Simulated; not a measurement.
# ³⁹K MAS NMR of K₂NHS₂O₆ at two fields

K₂NHS₂O₆ (space group C2/c, No. 15). The field gradients at the nuclei come from a PBEsol calculation by the program. ³⁹K has spin 3/2. Drawn is its central transition under fast spinning, to second order in the quadrupolar coupling, with 12 ppm of broadening; dotted lines mark the isotropic shift.

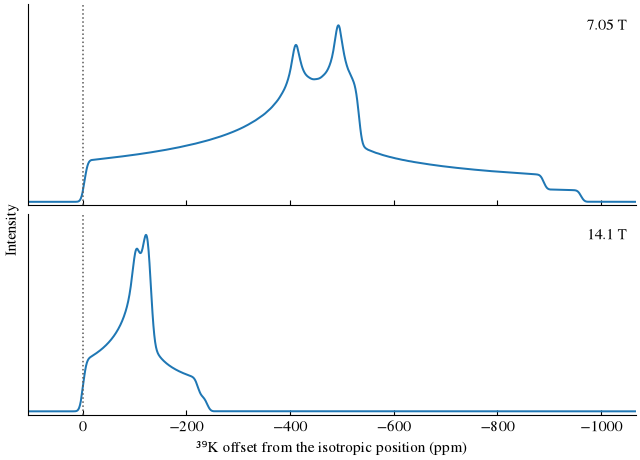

| site | neighbours | atoms in the computed cell | C_Q (MHz) | η |
| --- | --- | --- | --- | --- |
| K | eight O at 2.66 to 3.12 Å | 4 | 1.65 | 0.83 |

The steps and horns of the line aren't separate sites; they belong to crystallites turned differently against the field. The second-order effect pulls the line to the right of its isotropic position, the centre of gravity of K by 423.7 ppm at 7.05 T and by 105.9 ppm at 14.1 T. In ppm it falls with the square of the field, so the width shrinks by the same factor, 4.0.

The run (SCF and fields at the nuclei, PBEsol, K2HS2NO6, 24 atoms, k-mesh 3×3×3, cutoff 420 eV) took 6.4 s on 4 threads of Arm Neoverse V1, shared host.
